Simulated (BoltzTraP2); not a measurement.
# Ga₂O₃: the thermopower peaks and the band gap

Ga₂O₃, monoclinic, space group C2/m (No. 12), with a = 12.214 Å, b = 3.037 Å, c = 5.798 Å and β = 103.8°. Bands from the unnamed code with LDA, interpolated and summed by BoltzTraP2 with a constant relaxation time.

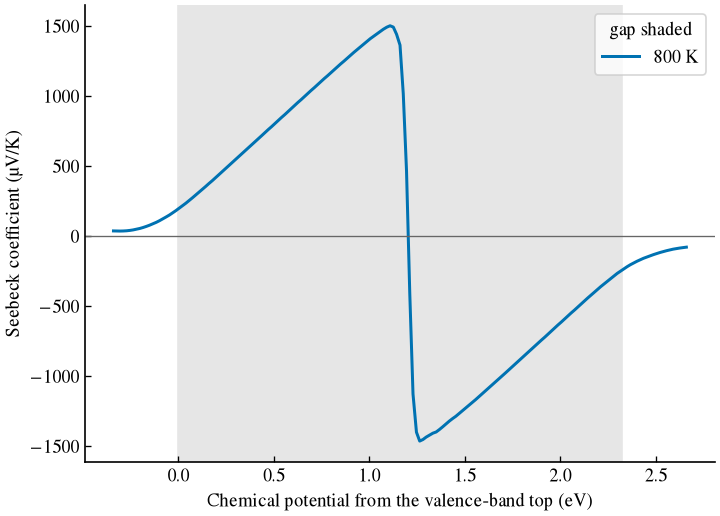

At 800 K S reaches 1500 µV/K on the hole side of the gap and −1465 µV/K on the electron side. It passes through zero at 1.20 eV, where the parts of holes and electrons cancel, close to the middle of the gap. The rule of Goldsmid and Sharp, E_g ≈ 2e|S|T at the largest |S|, gives 2.40 eV; the gap of these bands is 2.32 eV. LDA tends to make gaps too small, and the peaks with them.

Values given without a source come from calculations.

Measured cost of this study's runs, whether or not they are used above (LDA, Ga2O3, 10 atoms, dense mesh 10×10×6), all on 4 threads of Intel Xeon at 2.50GHz (Skylake/Cascade Lake), shared host:

| program | run | k-mesh | cutoff | wall time |
| --- | --- | --- | --- | --- |
| unnamed code | SCF, dense-mesh levels and bands, from a saved state | 10×10×6 | 420 eV | 44 s |
| BoltzTraP2 | BoltzTraP2 interpolation and integration | – | – | 13 s |

Each time is that of one step. Some steps read the files of earlier runs, which need not all be listed here.
